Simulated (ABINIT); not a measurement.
# Beyond one shot: MgTe (F-43m), part 3 of 3

How far does self-consistency move the gap of MgTe (F-43m)?

ABINIT 10.8.3; LDA and many-body steps on it, plane waves. Known limits of the many-body steps: not at the basis limit; no spin-orbit coupling.

So far. Step 11 (evGW, cycle 1): Against G0W0 in ABINIT (4×4×4 mesh, 61 bands, screening to 106.1 eV, Godby-Needs plasmon pole), the gap moves by +0.418 eV. Step 14 (evGW, cycle 2): Against the cycle before, the gap moves by +0.030 eV.

### Step 15. Screening, 4×4×4 mesh, 61 bands, screening to 106.1 eV

This step: RPA screening on LDA, plane waves, norm-conserving pseudopotentials.

run.abi reads:

```
acell 3*1.0 Angstrom
rprim 
  0.000000000000 3.231998823900 3.231998823900
  3.231998823900 0.000000000000 3.231998823900
  3.231998823900 3.231998823900 0.000000000000
ntypat 2
znucl 12 52
natom 2
typat 1 2
xred 
  0.000000000000 0.000000000000 0.000000000000
  0.750000000000 0.750000000000 0.750000000000
pp_dirpath "pseudos"
pseudos "Mg.upf, Te.upf"
ecut 39
ngkpt 4 4 4
nshiftk 1
shiftk 0 0 0
kptopt 1
chksymbreak 0
istwfk *1
occopt 1
irdwfk 1
optdriver 3
nband 61
ecuteps 3.9
inclvkb 2
awtr 1
symchi 1
gwcalctyp 10
mbpt_sciss 1.611 eV
nqptdm 1
qptdm 
  0 0 0
indata_prefix "in"
outdata_prefix "out"
tmpdata_prefix "tmp"
```

On the command line:

```
$ OMP_NUM_THREADS=1 mpirun -n 8 abinit run.abi > log
```

Numbers of over 12 decimals in the logs are rounded to 6 here.

The log of the run:

```text
.Version 10.8.3 of ABINIT. v10.8.2 released Aug 2026.

 Symmetries : space group F-4 3 m (#216); Bravais cF (face-center cubic)
[... echo of the input left out ...]
== DATASET  1 ==================================================================
-   mpi_nproc: 8, omp_nthreads: 1 (-1 if OMP is not activated)

--- !DatasetInfo
iteration_state: {dtset: 1, }
dimensions: {natom: 2, nkpt: 8, mband: 61, nsppol: 1, nspinor: 1, nspden: 1, mpw: 5346, }
cutoff_energies: {ecut:  39.0, pawecutdg:  -1.0, }
[...]
[... chi0 elements left out ...]
 For q-point:  0.000010 0.000020 0.000030
  dielectric constant =   5.1235
  dielectric constant without local fields =   5.8921

  Average fulfillment of the sum rule on Im[epsilon] for q-point    1 :     34.27  [%]
[... wings left out ...]
== END DATASET(S) ==============================================================
================================================================================

 -outvars: echo values of variables after computation  --------
           etotal      0.0000000000E+00
            nband          61
             nkpt           8
          spgroup         216
 [... the other variables as echoed above ...]

 Calculation completed.
```

Elapsed: 4 s, on 8 MPI ranks of Arm Neoverse V1, shared host; peak memory 1.2 GiB.

Numbers from this step:

```
ε∞ with local fields, on this mesh, along the program's q direction : 5.123
the same without local fields                                       : 5.892
plasma frequency                                                    : 26.35 eV
plane waves in the screening matrix                                 : 169
```

This screening uses the functional's bands under a rigid shift, the mean opening of the cycle before.

### Step 16. Screening, 4×4×4 mesh, 61 bands, screening to 106.1 eV

This step: RPA screening on LDA from quasiparticle energies, plane waves, norm-conserving pseudopotentials.

Edit run.abi of step 15 so:

```diff
@@ -29,7 +29,13 @@
 symchi 1
+irdqps 1
 gwcalctyp 10
-mbpt_sciss 1.611 eV
-nqptdm 1
+nqptdm 7
 qptdm 
-  0 0 0
+  0.2500000000 0.0000000000 0.0000000000
+  0.5000000000 0.0000000000 0.0000000000
+  0.2500000000 0.2500000000 0.0000000000
+  0.5000000000 0.2500000000 0.0000000000
+  -0.2500000000 0.2500000000 0.0000000000
+  0.5000000000 0.5000000000 0.0000000000
+  -0.2500000000 0.5000000000 0.2500000000
 indata_prefix "in"
```

mrgscr.stdin reads:

```
2
merged
q0_SCR
out_SCR
1
```

On the command line:

```
$ OMP_NUM_THREADS=1 mpirun -n 8 abinit run.abi > log; mrgscr < mrgscr.stdin
```

The log of the run:

```text
.Version 10.8.3 of ABINIT. v10.8.2 released Aug 2026.

 Symmetries : space group F-4 3 m (#216); Bravais cF (face-center cubic)
[... echo of the input left out ...]
== DATASET  1 ==================================================================
-   mpi_nproc: 8, omp_nthreads: 1 (-1 if OMP is not activated)

--- !DatasetInfo
iteration_state: {dtset: 1, }
dimensions: {natom: 2, nkpt: 8, mband: 61, nsppol: 1, nspinor: 1, nspden: 1, mpw: 5346, }
cutoff_energies: {ecut:  39.0, pawecutdg:  -1.0, }
[...]
q-point number  1        q = ( 0.250000, 0.000000, 0.000000) [r.l.u.]
--------------------------------------------------------------------------------
[... chi0 elements left out ...]
  Average fulfillment of the sum rule on Im[epsilon] for q-point    2 :     45.08  [%]

--------------------------------------------------------------------------------
  q-point number  2        q = ( 0.500000, 0.000000, 0.000000) [r.l.u.]
--------------------------------------------------------------------------------
[... chi0 elements left out ...]
  Average fulfillment of the sum rule on Im[epsilon] for q-point    3 :     39.72  [%]

 [... 5 further q-points ...]
```

Elapsed: 10 s, on 8 MPI ranks; peak memory 1.4 GiB; 81 s of CPU time.

This step gave:

```
plasma frequency                    : 26.35 eV
plane waves in the screening matrix : 169
```

This screening reads the quasiparticle levels of the cycle before.

### Step 17. evGW, cycle 3

This step: evGW on LDA, plane waves, norm-conserving pseudopotentials.

Edit run.abi of step 16 so:

```diff
@@ -23,12 +23,10 @@
 irdwfk 1
-optdriver 3
+optdriver 4
 nband 61
-ecuteps 3.9
-inclvkb 2
-awtr 1
-symchi 1
-irdqps 1
 gwcalctyp 10
-nqptdm 7
-qptdm 
+ecutsigx 39
+symsigma 1
+nkptgw 8
+kptgw 
+  0.0000000000 0.0000000000 0.0000000000
   0.2500000000 0.0000000000 0.0000000000
@@ -40,2 +38,15 @@
   -0.2500000000 0.5000000000 0.2500000000
+bdgw 
+  15 24
+  15 24
+  15 24
+  15 24
+  15 24
+  15 24
+  15 24
+  15 24
+ecuteps 3.9
+irdscr 1
+ppmodel 1
+irdqps 1
 indata_prefix "in"
```

On the command line:

```
$ OMP_NUM_THREADS=1 mpirun -n 8 abinit run.abi > log
```

The log of the run:

```text
.Version 10.8.3 of ABINIT. v10.8.2 released Aug 2026.

 Symmetries : space group F-4 3 m (#216); Bravais cF (face-center cubic)
[... echo of the input left out ...]
== DATASET  1 ==================================================================
-   mpi_nproc: 8, omp_nthreads: 1 (-1 if OMP is not activated)

--- !DatasetInfo
iteration_state: {dtset: 1, }
dimensions: {natom: 2, nkpt: 8, mband: 61, nsppol: 1, nspinor: 1, nspden: 1, mpw: 5346, }
cutoff_energies: {ecut:  39.0, pawecutdg:  -1.0, }
[...]
.  kptgw no:  3; Maximum DeltaE = (   0.002   0.000) for band index:  9
[...]
.  kptgw no:  7; Maximum DeltaE = (   0.001  -0.000) for band index:  9
.  kptgw no:  8; Maximum DeltaE = (   0.002  -0.000) for band index:  9

== END DATASET(S) ==============================================================
================================================================================

 -outvars: echo values of variables after computation  --------
           etotal      0.0000000000E+00
            nband          61
             nkpt           8
          spgroup         216
 [... the other variables as echoed above ...]

 Calculation completed.
```

It took 31 s on 8 MPI ranks; peak memory 2.7 GiB.

Numbers from this step:

```
quasiparticle gap on the mesh                         : 3.855 eV
gap of the density functional on the mesh             : 2.179 eV
k of the valence top                                  : 0, 0, 0
k of the conduction bottom                            : 0, 0, 0
least direct quasiparticle gap on the computed points : 3.855 eV
```

Against the cycle before, the gap moves by +0.003 eV.

### Step 18. The runs together

Times are wall times on 8 MPI ranks of Arm Neoverse V1, shared host, good to a factor of about two. A run's time includes the screening step that it read.

| run | mesh | bands | screening cutoff (eV) | DFT gap (eV) | gap on the mesh (eV) | direct (eV) | ε∞ used | time |
| --- | --- | --- | --- | --- | --- | --- | --- | --- |
| G0W0 | 4×4×4 | 61 | 106.1 | 2.179 | 3.404 | 3.404 | 6.58 | 15 s |
| evGW0, cycle 1 | 4×4×4 | 61 | 106.1 | 2.179 | 3.700 | 3.700 | 6.58 | 42 s |
| evGW0, cycle 2 | 4×4×4 | 61 | 106.1 | 2.179 | 3.568 | 3.568 | 6.58 | 43 s |
| evGW0, cycle 3 | 4×4×4 | 61 | 106.1 | 2.179 | 3.579 | 3.579 | 6.58 | 43 s |
| evGW0, cycle 4 | 4×4×4 | 61 | 106.1 | 2.179 | 3.578 | 3.578 | 6.58 | 43 s |
| evGW, cycle 1 | 4×4×4 | 61 | 106.1 | 2.179 | 3.822 | 3.822 | 5.33 | 45 s |
| evGW, cycle 2 | 4×4×4 | 61 | 106.1 | 2.179 | 3.852 | 3.852 | 5.14 | 45 s |
| evGW, cycle 3 | 4×4×4 | 61 | 106.1 | 2.179 | 3.855 | 3.855 | 5.12 | 45 s |

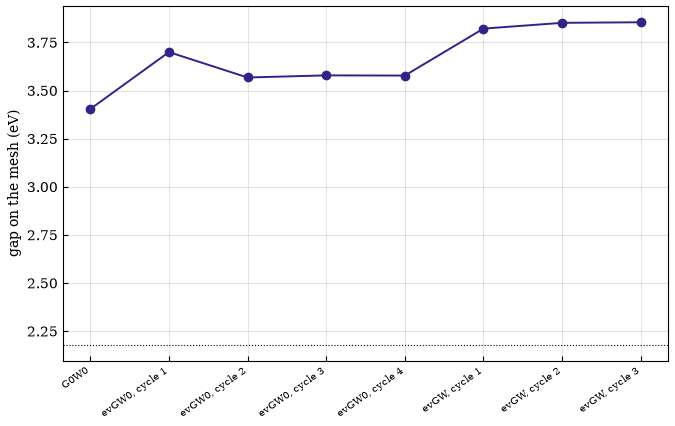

The gap through the cycles; the dotted line is the starting gap.

### Step 19. What came out

- G0W0: 3.404 eV
- evGW0, cycle 1: 3.700 eV
- evGW0, cycle 2: 3.568 eV
- evGW0, cycle 3: 3.579 eV
- evGW0, cycle 4: 3.578 eV
- evGW, cycle 1: 3.822 eV
- evGW, cycle 2: 3.852 eV
- evGW, cycle 3: 3.855 eV
- known limits: not at the basis limit; no spin-orbit coupling

In words: Only the bands that the input lists are updated; the others, empty or deep, keep the functional's energies or take a rigid shift. The evGW loop starts from the last levels of evGW0, so its cycles and time come on top of those. evGW0 ends at 3.58 eV, +0.17 eV from G0W0, after 4 cycles that took 2.1 min beside the first screening; the last moved the gap by 0.001 eV. evGW ends at 3.85 eV, +0.45 eV from G0W0, after 3 cycles that took 2.3 min beside the first screening; the last moved the gap by 0.003 eV. The first cycle of evGW0 takes the full correction, without the factor Z, so it overshoots the one-shot value. Bands and cutoff are finite, so the gap is not at the basis limit. The miss can reach some tenths of an eV and take either sign; the mesh is an error of its own. In the updated screening the q = 0 part is built from Kohn-Sham bands under a rigid shift, the other q from the quasiparticle levels. The many-body steps are scalar-relativistic: spin-orbit coupling is not in them.

[Paths, hosts, dates, memory and timing lines, banners, echoed tables and standing remarks are left out of the program output.]

[Logs are printed without paths, hosts, clocks, repeated set-up lines and the standing remarks that a program may print on its own settings, such as how far it seeks lower states.]

[Runs of the session that timed out or met a known fault of the program may be left out.]

[Hosts, paths, dates, database ids (printed as entryN), source tags and the programs' standing remarks are cut or masked in the printed files.]

[G0W0 gaps are taken among the corrected bands and points alone; a level outside them can change the order at an edge.]

[Where the unnamed code stands beside ABINIT at settings called matched, ABINIT's density can come from a denser mesh and the files from another edition; pairs whose starting gaps differed by over 0.03 eV were left out, so agreement reads better than it is.]
